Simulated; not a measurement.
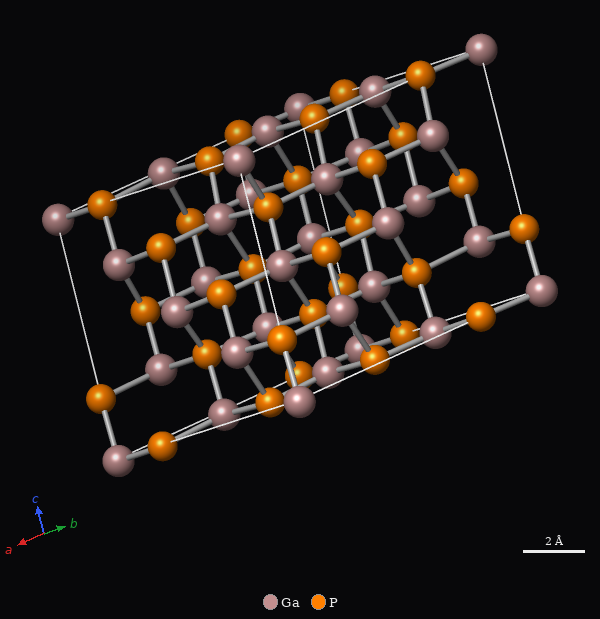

The structure as given in the input (ball-and-stick view of the cell of the calculation, seen at an oblique angle).

**Geometry relaxation of GaP (part 1 of 2)**

- system: GaP (P1, 32 atoms in the cell)
- method: DFT PBE, scalar-relativistic, plane waves, PAW, no spin polarisation

The structure derives from a Materials Project entry. It belongs to a series of runs on one base structure; here: the perfect supercell shaken and relaxed.

**The program's output**
```
Engine: dft, aarch64-unknown-linux-gnu
Pseudopotentials: kind: paw
Pseudopotential: Ga, paw, valence charge 13, recommended cutoff 420 eV (normal), Ga.paw
Pseudopotential: P, paw, valence charge 5, recommended cutoff 420 eV (normal), P.paw
Functional definition: PBE
  parameter kappa = 0.804
  parameter beta = 0.06672455060314922
  exchange = pbe_x(kappa = kappa, mu = beta*pi^2/3)
  correlation = pbe_c(beta = beta)
Crystal: 32 atoms, lattice volume = 667.359 Å³
Basis set: ecut = 420 eV, 13067 PW (Γ), exchange–correlation on 128×128×128 points (8 copies of the dense FFT grid, shifted against one another)
Bands: 176, of which v1, the nominal top of the filled ones, is band 144 counted from 1 (143 counted from 0)
Symmetry: 1 space group operations
Space group: P1 (ITA 1), of the structure as read, at distance tolerance 8.7e-5 Å
k-points: 4 of 8 (time reversal used)
Non-local potential: Ga, projectors of the file, l = 0: 2, l = 1: 2, l = 2: 3, l = 3: 1
Non-local potential: P, projectors of the file, l = 0: 2, l = 1: 2, l = 2: 2
PAW form: soft (Blöchl's): semilocal exchange-correlation on the pseudo side does not see the compensation charge
PAW one-centre angular grid: Ga, 590 points (default); XC on 64 Gauss nodes
PAW one-centre angular grid: P, 110 points (default); XC on 64 Gauss nodes
Initial density: superposition of atomic densities (neutral atoms: chi_scale 0, normalization atom), corrected by the library's trained network
Initial wavefunctions: pseudopotential atomic-orbital guess
Functional: x = pbe(κ = 0.804, μ = 0.2195149727645171), c = pbe(β = 0.06672455060314922)
SCF iter   1: F=—  HF=-72632.116536 eV  |F-HF|=—  |Δ(HF+E_count)|=         —  Δρ=1.37e-3  dr2=1.97e-2  ethr=1.77e-3  ⟨swp⟩=7.8  Hψ=2967  notcnv=0
preconditioner: auto → Resta (q_TF=auto, 2.372 Å⁻¹)  ε∞=4.1  [insulator: Δε(μ)=2.115 eV  Ē_g=13.808 eV  σ=0.020 eV  W_gap=1.00  n_scr=140 (ndim 8)  ℏωp=24.4 eV  f_vac=0.016  D(μ)=0.00/eV (n_scr^D=0)  ε∞_Penn≈4.1]
SCF iter   2: F=—  HF=-72632.082596 eV  |F-HF|=—  |Δ(HF+E_count)|=   3.39e-2  Δρ=9.76e-4  dr2=6.17e-3  ethr=6.85e-6  ⟨swp⟩=3.0  Hψ=1541  notcnv=0  defer=106
SCF iter   3: F=—  HF=-72632.082199 eV  |F-HF|=—  |Δ(HF+E_count)|=   3.97e-4  Δρ=3.86e-4  dr2=1.65e-3  ethr=2.14e-6  ⟨swp⟩=2.8  Hψ=1127  notcnv=0  defer=106
SCF iter   4: F=—  HF=-72632.082796 eV  |F-HF|=—  |Δ(HF+E_count)|=   5.97e-4  Δρ=1.79e-4  dr2=2.04e-4  ethr=5.74e-7  ⟨swp⟩=2.0  Hψ=854  notcnv=0  defer=106
SCF iter   5: F=—  HF=-72632.082982 eV  |F-HF|=—  |Δ(HF+E_count)|=   1.87e-4  Δρ=4.50e-5  dr2=2.03e-5  ethr=7.08e-8  ⟨swp⟩=2.0  Hψ=1174  notcnv=0  defer=106
SCF iter   6: F=-72632.083016 eV  HF=-72632.083016 eV  |F-HF|=4.02e-7  |Δ(HF+E_count)|=   3.38e-5  Δρ=1.51e-5  dr2=1.46e-6  ethr=7.04e-9  ⟨swp⟩=11.8  Hψ=3165  notcnv=0
SCF 1 converged in 6 iterations: F = -72632.083016 eV  dr2 = 1.46e-6
  greatest PAW one-centre occupation: 0.994 electrons in one spin orbital (limit 2), on the Ga atom at site 10 (counted from 0), in its partial waves of l = 2
relax step   1: F+E_penalty+E_count = -72632.08301590 eV  Δ(F+E_penalty+E_count) = +0.000e0 eV  max|allowed force component| = 1.553e0 eV/Å  Δτ_max = 0.0000 Å  (6 SCF iters, dr2 threshold 2.25e-5 eV, accepted)
Initial density: handed on by an earlier stage of this run
Initial wavefunctions: those handed on with the density
iter 1 solved again at ethr=3.59e-5 eV; its pass at ethr=3.10e-3 eV (dr2=1.03e-1 eV) is discarded
SCF iter   1: F=—  HF=-72632.835279 eV  |F-HF|=—  |Δ(HF+E_count)|=         —  Δρ=5.46e-3  dr2=1.04e-1  ethr=3.59e-5  ⟨swp⟩=2.0  Hψ=2343  notcnv=0  defer=106
preconditioner: auto → Resta (q_TF=auto, 2.372 Å⁻¹)  ε∞=4.1  [insulator: Δε(μ)=2.267 eV  Ē_g=13.827 eV  σ=0.020 eV  W_gap=1.00  n_scr=140 (ndim 8)  ℏωp=24.4 eV  f_vac=0.011  D(μ)=0.00/eV (n_scr^D=0)  ε∞_Penn≈4.1]
SCF iter   2: F=—  HF=-72632.824556 eV  |F-HF|=—  |Δ(HF+E_count)|=   1.07e-2  Δρ=2.86e-3  dr2=2.71e-2  ethr=3.59e-5  ⟨swp⟩=3.0  Hψ=824  notcnv=0  defer=106
SCF iter   3: F=—  HF=-72632.824309 eV  |F-HF|=—  |Δ(HF+E_count)|=   2.47e-4  Δρ=3.66e-4  dr2=8.36e-4  ethr=9.42e-6  ⟨swp⟩=3.0  Hψ=1196  notcnv=0  defer=106
SCF iter   4: F=—  HF=-72632.824337 eV  |F-HF|=—  |Δ(HF+E_count)|=   2.80e-5  Δρ=1.86e-4  dr2=1.78e-4  ethr=2.90e-7  ⟨swp⟩=2.0  Hψ=1200  notcnv=0  defer=106
SCF iter   5: F=—  HF=-72632.824235 eV  |F-HF|=—  |Δ(HF+E_count)|=   1.02e-4  Δρ=4.91e-5  dr2=1.86e-5  ethr=6.18e-8  ⟨swp⟩=2.0  Hψ=1174  notcnv=0  defer=106
SCF iter   6: F=-72632.824250 eV  HF=-72632.824247 eV  |F-HF|=3.09e-6  |Δ(HF+E_count)|=   1.13e-5  Δρ=1.89e-5  dr2=3.04e-6  ethr=6.47e-9  ⟨swp⟩=13.8  Hψ=3332  notcnv=0
SCF 2 converged in 6 iterations: F = -72632.824250 eV  dr2 = 3.04e-6
  greatest PAW one-centre occupation: 0.994 electrons in one spin orbital (limit 2), on the Ga atom at site 3 (counted from 0), in its partial waves of l = 2
relax step   2: F+E_penalty+E_count = -72632.82424975 eV  Δ(F+E_penalty+E_count) = -7.412e-1 eV  max|allowed force component| = 6.126e-1 eV/Å  Δτ_max = 0.1168 Å  (6 SCF iters, dr2 threshold 1.00e-4 eV, accepted)
SCF iter   1: F=—  HF=-72632.935964 eV  |F-HF|=—  |Δ(HF+E_count)|=         —  Δρ=3.29e-3  dr2=2.94e-2  ethr=8.86e-5  ⟨swp⟩=5.5  Hψ=1702  notcnv=0  defer=106
preconditioner: auto → Resta (q_TF=auto, 2.372 Å⁻¹)  ε∞=4.1  [insulator: Δε(μ)=2.303 eV  Ē_g=13.833 eV  σ=0.020 eV  W_gap=1.00  n_scr=140 (ndim 8)  ℏωp=24.4 eV  f_vac=0.011  D(μ)=0.00/eV (n_scr^D=0)  ε∞_Penn≈4.1]
SCF iter   2: F=—  HF=-72632.932158 eV  |F-HF|=—  |Δ(HF+E_count)|=   3.81e-3  Δρ=1.61e-3  dr2=5.92e-3  ethr=1.02e-5  ⟨swp⟩=2.8  Hψ=1303  notcnv=0  defer=106
SCF iter   3: F=—  HF=-72632.932904 eV  |F-HF|=—  |Δ(HF+E_count)|=   7.46e-4  Δρ=2.29e-4  dr2=2.54e-4  ethr=2.06e-6  ⟨swp⟩=2.0  Hψ=1174  notcnv=0  defer=106
SCF iter   4: F=—  HF=-72632.932980 eV  |F-HF|=—  |Δ(HF+E_count)|=   7.61e-5  Δρ=1.04e-4  dr2=5.64e-5  ethr=8.81e-8  ⟨swp⟩=2.0  Hψ=1174  notcnv=0  defer=106
SCF iter   5: F=-72632.932948 eV  HF=-72632.932949 eV  |F-HF|=9.46e-7  |Δ(HF+E_count)|=   3.15e-5  Δρ=2.88e-5  dr2=5.19e-6  ethr=8.15e-9  ⟨swp⟩=14.2  Hψ=3857  notcnv=0
SCF 3 converged in 5 iterations: F = -72632.932948 eV  dr2 = 5.19e-6
  greatest PAW one-centre occupation: 0.994 electrons in one spin orbital (limit 2), on the Ga atom at site 6 (counted from 0), in its partial waves of l = 2
relax step   3: F+E_penalty+E_count = -72632.93294767 eV  Δ(F+E_penalty+E_count) = -1.087e-1 eV  max|allowed force component| = 7.002e-3 eV/Å  Δτ_max = 0.0680 Å  (5 SCF iters, dr2 threshold 2.35e-5 eV, accepted)
iter 1 solved again at ethr=1.80e-9 eV; its pass at ethr=3.10e-3 eV (dr2=5.19e-6 eV) is discarded
SCF iter   1: F=—  HF=-72632.932911 eV  |F-HF|=—  |Δ(HF+E_count)|=         —  Δρ=2.89e-5  dr2=5.19e-6  ethr=1.80e-9  ⟨swp⟩=1.0  Hψ=1656  notcnv=0
preconditioner: auto → Resta (q_TF=auto, 2.372 Å⁻¹)  ε∞=4.1  [insulator: Δε(μ)=2.303 eV  Ē_g=13.819 eV  σ=0.020 eV  W_gap=1.00  n_scr=140 (ndim 8)  ℏωp=24.4 eV  f_vac=0.011  D(μ)=0.00/eV (n_scr^D=0)  ε∞_Penn≈4.1]
SCF iter   2: F=—  HF=-72632.932949 eV  |F-HF|=—  |Δ(HF+E_count)|=   3.79e-5  Δρ=1.60e-5  dr2=1.86e-6  ethr=1.80e-9  ⟨swp⟩=2.0  Hψ=1172  notcnv=0
SCF iter   3: F=—  HF=-72632.932950 eV  |F-HF|=—  |Δ(HF+E_count)|=   9.51e-7  Δρ=9.43e-6  dr2=7.74e-7  ethr=6.45e-10  ⟨swp⟩=2.2  Hψ=1064  notcnv=0
SCF iter   4: F=-72632.932951 eV  HF=-72632.932951 eV  |F-HF|=1.55e-8  |Δ(HF+E_count)|=   8.72e-7  Δρ=1.61e-6  dr2=2.12e-8  ethr=3.47e-11  ⟨swp⟩=4.5  Hψ=2988  notcnv=0
SCF 4 converged in 4 iterations: F = -72632.932951 eV  dr2 = 2.12e-8
relax step   4: F+E_penalty+E_count = -72632.93295100 eV  Δ(F+E_penalty+E_count) = -3.328e-6 eV  max|allowed force component| = 7.203e-3 eV/Å  Δτ_max = 0.0000 Å  (4 SCF iters, accepted)
```

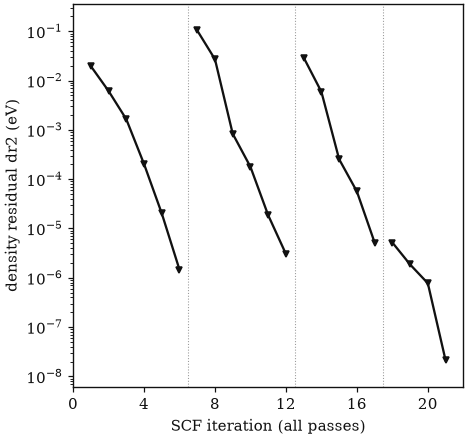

Convergence of the self-consistent field: density residual dr2 against the SCF iteration. The dotted lines part the SCF passes of the relaxation: geometry steps, rejected trials and re-solves on a re-selected basis. The passes take 6, 6, 5 and 4 iterations.

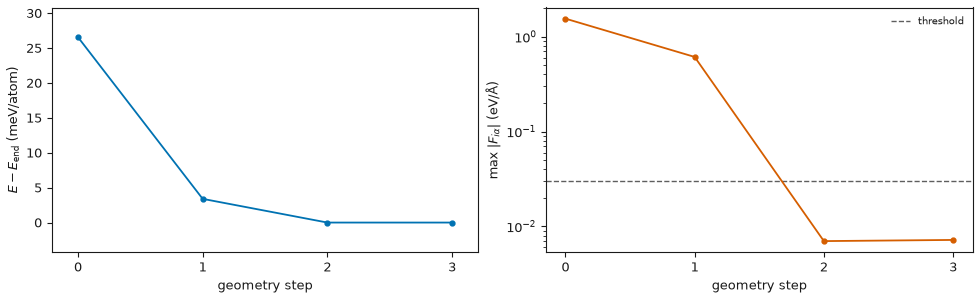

Progress of the relaxation, step by step (the first geometry is step 0 here and step 1 in the log).

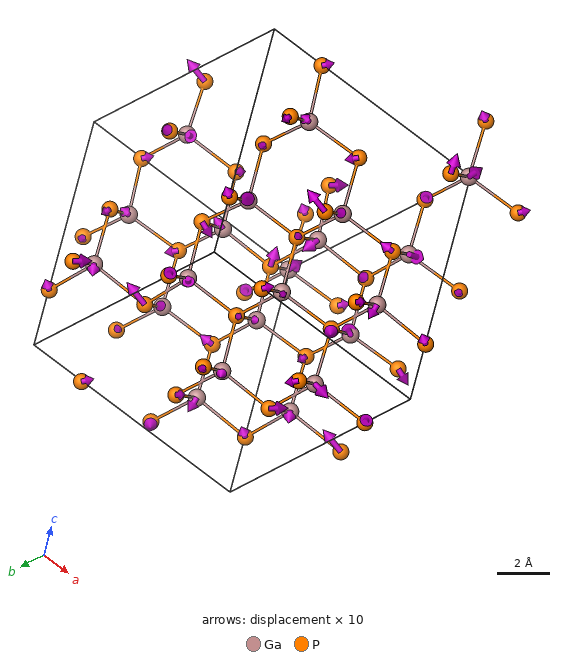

The starting structure with the displacements as pink arrows, magnified 10 times (ball-and-stick view of the cell of the calculation, with bonded neighbours outside it, seen at an oblique angle). The energy falls by 26.6 meV per atom in 3 geometry steps. The largest force component goes from 1.6 to 0.0072 eV/Å. The largest moves, 0.11 Å, are those of Ga7 and P25. By element the largest moves are P 0.11 Å, Ga 0.11 Å. The cell stays as it was. Among the contacts that change: Ga7–P23 2.227 → 2.383 Å, Ga16–P32 2.247 → 2.383 Å, Ga11–P25 2.517 → 2.384 Å, Ga3–P19 2.261 → 2.383 Å. Among the angles that change: Ga5–P21–Ga7 115.2° → 109.5°, P17–Ga15–P31 104.0° → 109.5°, P21–Ga7–P23 114.7° → 109.6°. The space group (tolerance 0.01 Å) goes from P1 (No. 1) to F-43m (No. 216). (Atoms are counted from 1 in the order of the input.)

```
SCF converged after 4 iterations
Free energy (F): -72632.932951 eV
Harris-Foulkes:  -72632.932951 eV  (|F-HF|=1.55e-8)
Internal energy: -72632.932951 eV  (E = F + TS)
E sigma→0 (E₀):  -72632.932951 eV
Fermi energy:    7.249390 eV
--- Per-component energies (eV) ---
  E_band       = -1018.621753
  E_kinetic    = 2966.319588
  E_local      = -35527.483285  (includes V_loc(G=0)·N_el)
  E_nonlocal   = 7341.274689
  E_hartree    = 16402.761984
  E_xc         = -2085.051789
  E_vxc        = -1894.650552  (∫ρ·V_xc dr)
  E_paw        = -40936.799853  (= ΣΔE_a)
  E_vpaw       = -6709.605115  (= ΣTr[D̂ρ^β])
  E_aug_tail   = -0.001381  (compensation charges beyond the density's cutoff)
  E_ewald      = -20793.952904
  E_smearing   = -0.000000  (= −TS)
  E_closure    = -0.000000  (closes the sum)
  Σ components = -72632.932951   (vs F -72632.932951, Δ=0.00e0)
--- Forces (eV/Å), atoms counted from 1 ---
  atom   1  Ga     0.00260563     0.00176855    -0.00089804
  atom   2  Ga    -0.00226887     0.00093424    -0.00133199
  atom   3  Ga    -0.00327603     0.00406050     0.00518668
  atom   4  Ga     0.00462575    -0.00204857     0.00107449
  atom   5  Ga    -0.00189019    -0.00327692    -0.00068532
  atom   6  Ga     0.00220828    -0.00020590     0.00024123
  atom   7  Ga    -0.00617660     0.00720264     0.00349803
  atom   8  Ga     0.00364214    -0.00259539     0.00186199
  atom   9  Ga    -0.00404551     0.00213120    -0.00062142
  atom  10  Ga    -0.00005686    -0.00072181    -0.00025034
  atom  11  Ga    -0.00027133    -0.00356281     0.00010179
  atom  12  Ga     0.00347844    -0.00205147     0.00106942
  atom  13  Ga    -0.00058116    -0.00261364     0.00092745
  atom  14  Ga    -0.00579526     0.00320407    -0.00230927
  atom  15  Ga     0.00000185    -0.00017360     0.00024929
  atom  16  Ga    -0.00341602     0.00148517     0.00374017
  atom  17  P     -0.00102911    -0.00084624     0.00051359
  atom  18  P      0.00005886    -0.00040091    -0.00072123
  atom  19  P      0.00226806     0.00183790    -0.00234712
  atom  20  P      0.00124394     0.00047932    -0.00031203
  atom  21  P      0.00079726     0.00045003    -0.00233263
  atom  22  P      0.00061599     0.00011103    -0.00067349
  atom  23  P      0.00288374    -0.00240708    -0.00237475
  atom  24  P      0.00329446     0.00055266    -0.00110182
  atom  25  P     -0.00007011    -0.00048363     0.00135148
  atom  26  P     -0.00202776    -0.00073643    -0.00232630
  atom  27  P     -0.00123124    -0.00077224    -0.00028208
  atom  28  P     -0.00034046    -0.00004595    -0.00035749
  atom  29  P      0.00011840     0.00069611     0.00089919
  atom  30  P      0.00214472     0.00038843    -0.00052228
  atom  31  P     -0.00004235    -0.00048844     0.00030276
  atom  32  P      0.00252684    -0.00187062    -0.00158484
  max |Σ_I F_I| component: 1.49e-5 eV/Å
--- Band table (eV) ---
  k-point 0: bands = ["-7.8542", "-7.8541", "-7.8541", "-7.8540", "-7.8540", "-7.8540", "-7.8539", "-7.8539", "-7.8538", "-7.8538", "-7.8537", "-7.8537", "-7.8085", "-7.8085", "-7.8085", "-7.8085", "-7.7565", "-7.7564", "-7.7564", "-7.7564", "-7.7564", "-7.7563", "-7.7563", "-7.7562", "-7.7344", "-7.7344", "-7.7344", "-7.7343", "-7.7343", "-7.7343", "-7.7343", "-7.7343", "-7.7342", "-7.7342", "-7.7342", "-7.7341", "-7.7275", "-7.7275", "-7.7274", "-7.7274",
      "-7.7274", "-7.7273", "-7.7273", "-7.7273", "-7.7272", "-7.7272", "-7.7272", "-7.7272", "-7.6921", "-7.6921", "-7.6921", "-7.6920", "-7.6920", "-7.6920", "-7.6919", "-7.6919", "-7.6919", "-7.6918", "-7.6918", "-7.6918", "-7.6780", "-7.6779", "-7.6778", "-7.6778", "-7.6778", "-7.6778", "-7.6777", "-7.6777", "-7.6677", "-7.6677", "-7.6677", "-7.6676", "-7.6676", "-7.6675", "-7.6675", "-7.6675", "-7.6675", "-7.6674", "-7.6674", "-7.6673",
      "-4.8124", "-4.8120", "-4.8117", "-4.8115", "-3.2748", "-3.2744", "-3.2742", "-3.2740", "-3.2739", "-3.2738", "-3.2736", "-3.2735", "-3.2734", "-3.2733", "-3.2732", "-3.2730", "0.7021", "0.7026", "0.7027", "0.7029", "0.7031", "0.7032", "0.7035", "0.7037", "0.7038", "0.7040", "0.7042", "0.7045", "2.9030", "2.9033", "2.9035", "2.9037", "3.5973", "3.5974", "3.5976", "3.5977", "3.5979", "3.5981", "3.5982", "3.5983",
      "3.5984", "3.5986", "3.5987", "3.5987", "4.7615", "4.7617", "4.7618", "4.7620", "4.7621", "4.7621", "4.7624", "4.7626", "4.7628", "4.7628", "4.7630", "4.7632", "6.0787", "6.0790", "6.0792", "6.0794", "6.0796", "6.0797", "6.0800", "6.0801", "8.7667", "8.7668", "8.7670", "8.7672", "9.1821", "9.1823", "9.1827", "9.1829", "9.1832", "9.1833", "9.1834", "9.1835", "9.1838", "9.1840", "9.1844", "9.1848",
      "11.4370", "11.4373", "11.4375", "11.4376", "11.4378", "11.4379", "11.4380", "11.4382", "11.5611", "11.5614", "11.5618", "11.5625", "11.5628", "11.5632", "11.5635", "11.5637"]
  k-point 1: bands = ["-7.8687", "-7.8687", "-7.8642", "-7.8528", "-7.8527", "-7.8527", "-7.8526", "-7.8404", "-7.8404", "-7.8404", "-7.8404", "-7.8300", "-7.8299", "-7.8299", "-7.8299", "-7.7897", "-7.7614", "-7.7614", "-7.7455", "-7.7455", "-7.7454", "-7.7454", "-7.7454", "-7.7453", "-7.7453", "-7.7452", "-7.7435", "-7.7434", "-7.7434", "-7.7434", "-7.7419", "-7.7419", "-7.7418", "-7.7418", "-7.7384", "-7.7384", "-7.7384", "-7.7383", "-7.7228", "-7.7228",
      "-7.7228", "-7.7228", "-7.7219", "-7.7219", "-7.7195", "-7.7195", "-7.7144", "-7.7144", "-7.7054", "-7.7012", "-7.7012", "-7.6886", "-7.6886", "-7.6885", "-7.6885", "-7.6882", "-7.6882", "-7.6881", "-7.6881", "-7.6827", "-7.6762", "-7.6760", "-7.6760", "-7.6759", "-7.6759", "-7.6746", "-7.6746", "-7.6746", "-7.6746", "-7.6729", "-7.6729", "-7.6728", "-7.6728", "-7.6708", "-7.6708", "-7.6708", "-7.6707", "-7.6640", "-7.6640", "-7.6622",
      "-5.2979", "-4.3433", "-4.3430", "-4.3429", "-4.3426", "-3.6760", "-3.6759", "-3.6757", "-3.6757", "-3.4827", "-3.0254", "-3.0251", "-3.0251", "-3.0248", "-2.6879", "-2.6879", "0.1893", "0.1894", "0.6065", "0.6068", "0.6070", "0.6071", "0.7129", "0.7132", "0.7134", "0.7136", "1.1417", "2.4154", "2.4156", "2.4157", "2.4159", "2.9968", "2.9969", "2.9969", "2.9971", "3.6729", "3.6729", "3.7491", "3.7491", "4.3859",
      "4.3861", "4.4144", "4.4145", "4.4147", "4.4147", "4.4907", "4.4911", "4.4912", "4.4913", "4.5249", "4.5252", "4.5254", "4.5255", "5.1396", "5.4946", "5.4948", "5.4949", "5.4951", "5.5985", "5.5986", "5.5987", "5.5991", "6.0973", "6.0977", "8.4011", "9.2564", "9.2738", "9.2740", "9.2742", "9.2747", "9.5099", "9.5100", "9.5653", "9.6411", "9.6413", "9.9601", "9.9605", "9.9606", "9.9611", "10.1507",
      "10.2932", "10.2935", "10.2936", "10.2941", "10.7104", "10.7106", "10.7111", "10.7112", "11.3839", "11.3840", "11.3843", "11.3846", "11.5117", "11.5118", "11.8639", "11.8644"]
```

Run time: the PBE relaxation behind this (32 atoms in its input) needed 79 s on 8 threads of Arm Neoverse N1, with a peak memory of 2.3 GiB. Command: `dft run input.yaml --threads 8 --pin off --max-ram 16384MiB --backend cpu --events-out ev --progress --plain --runs-dir out`. The host was shared with other jobs. The program was a development build.
